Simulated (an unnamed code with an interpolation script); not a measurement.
# Density of states of LuBi₂ClO₄: PBEsol and G₀W₀

LuBi₂ClO₄, tetragonal, space group P4/mmm (No. 123), with a = 3.823 Å and c = 8.856 Å. PBEsol levels and G₀W₀ quasiparticle levels, both computed with an electronic-structure code and interpolated to a dense mesh through Wannier functions; each level is drawn as a Gaussian (σ = 0.23 eV), and only the bands next to the gap are shown, the empty ones as far up as the interpolation can be trusted.

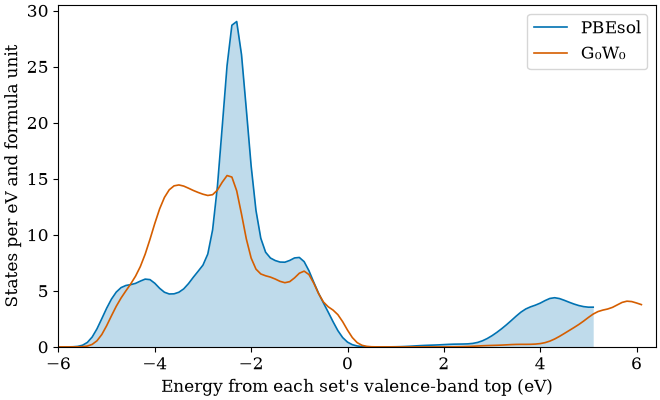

The quasiparticle correction widens the gap from 1.13 to 2.41 eV. The filled bands in the plot are 5.16 eV wide in PBEsol and 5.02 eV in G₀W₀. Spin–orbit coupling is left out. It splits the 6p states of Bi by over 1 eV, which narrows such gaps, often by several tenths of an eV. With larger bases and denser meshes the G₀W₀ gap would still shift a little. It also depends on the PBEsol levels that it starts from.

Wall times in the study that this comes from, which may hold more runs than are used here (PBEsol, LuBi2ClO4, 8 atoms, k-mesh 4×4×2, cutoff 420 eV), all on 1 × NVIDIA H100 80GB HBM3 (shared by up to 6 runs) with 2 threads of AMD EPYC 7R13 (Zen 3), shared host:

| run | empty bands | screening cutoff | frequencies | wall time |
| --- | --- | --- | --- | --- |
| SCF and Wannier overlaps | – | – | – | 41 s |
| G0W0 | 539 | 150 eV | contour deformation | 88 s |
